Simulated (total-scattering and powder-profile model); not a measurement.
# Reading crystallite size from peak widths: CuMoO₄

CuMoO₄, monoclinic, space group P2₁/c (No. 14), with a = 8.348 Å, b = 9.562 Å, c = 10.296 Å and β = 124.5° (computed by DFT). The lines were simulated for Cu Kα₁ and Kα₂ radiation with everything equal but the crystallites: large ones, ones of 100 nm and 12 nm, and ones with a microstrain of 0.2 %. The left panel shows the shape that the simulation gives one line, without its neighbours; the right one shows the widths of all lines. All widths are those of the Kα₁ line alone; the Kα₂ line beside it widens the peak that is measured.

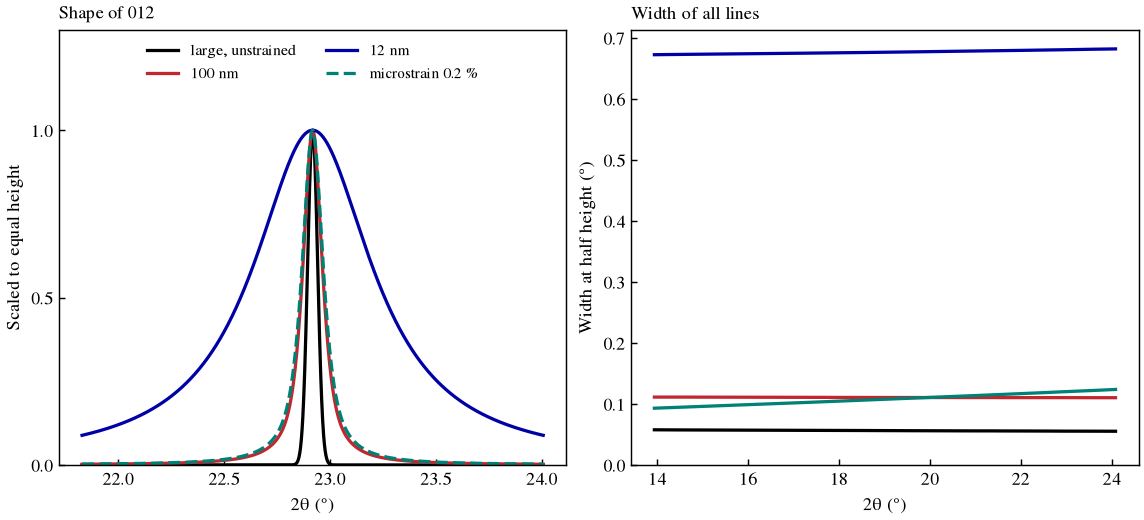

(012) at 22.9° is 0.055° wide for large, unstrained crystallites, which is the instrument's share, and 0.680° for crystallites of 12 nm. Scherrer's formula D = 0.9λ/(β cos θ), with the difference of 0.625° as β, gives 13.0 nm against the 12 nm put in; the two widths don't simply add, since the instrument's part is Gaussian and that of the size Lorentzian. Microstrain, a spread of the lattice constants, broadens lines by 4ε tan θ and so acts most at high angles (0.093° to 0.124° wide over this range at 0.2 %), while the size broadens them by 1/cos θ, nearly evenly at low angles. That difference tells the two apart. The structure is taken as given: this run doesn't tell whether it is the form that the compound takes at room conditions.
